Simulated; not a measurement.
# Bands of InTe along high-symmetry lines

A single layer of InTe with an oblique cell, 3.7 Å from its lowest to its highest nuclei, with a = 6.152 Å in the plane. These bands were taken from a PBE calculation by the program (a plane-wave cutoff of 420 eV and 7 × 7 × 1 k-points). Zero is the top of the valence band.

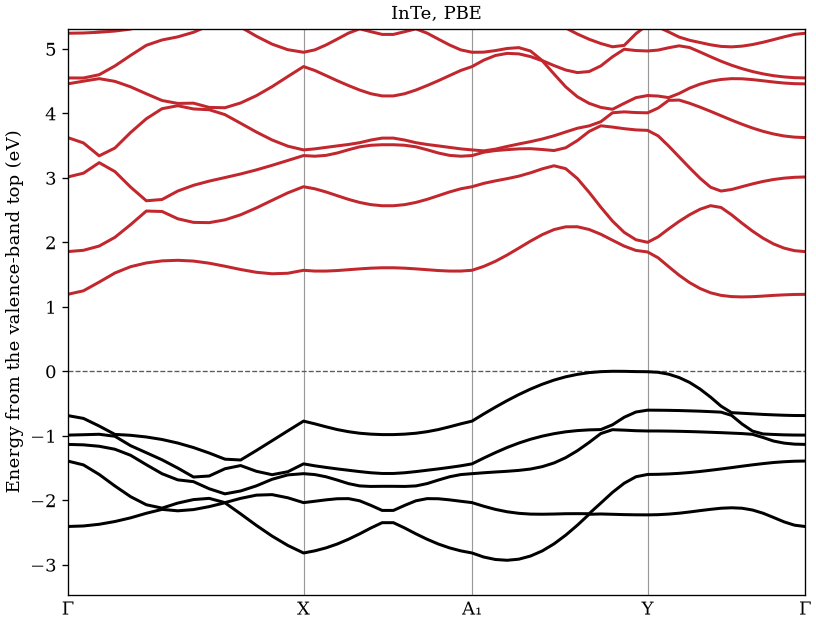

Along this path the valence-band top lies between Y and A₁ (about 20 % of the way from Y) and the conduction-band bottom between Γ and Y (about 40 % of the way from Γ). The gap between them is 1.15 eV and indirect; the smallest vertical gap is 1.55 eV, between Y and Γ (about 27 % of the way from Y). The top valence bands (5 of them) reach down to −2.9 eV. PBE as a rule gives too small a gap, so the measured one is probably larger. Spin–orbit coupling is left out.

| point | highest filled (eV) | lowest empty (eV) | difference (eV) |
| --- | --- | --- | --- |
| Γ | −0.69 | 1.19 | 1.88 |
| X | −0.77 | 1.57 | 2.34 |
| A₁ | −0.77 | 1.57 | 2.34 |
| Y | −0.01 | 1.85 | 1.86 |

Measured cost: 6.7 s on 4 threads of Intel Xeon 6975P-C (Granite Rapids), shared host (SCF and bands, PBE, InTe, 4 atoms, k-mesh 7×7×1, cutoff 420 eV).
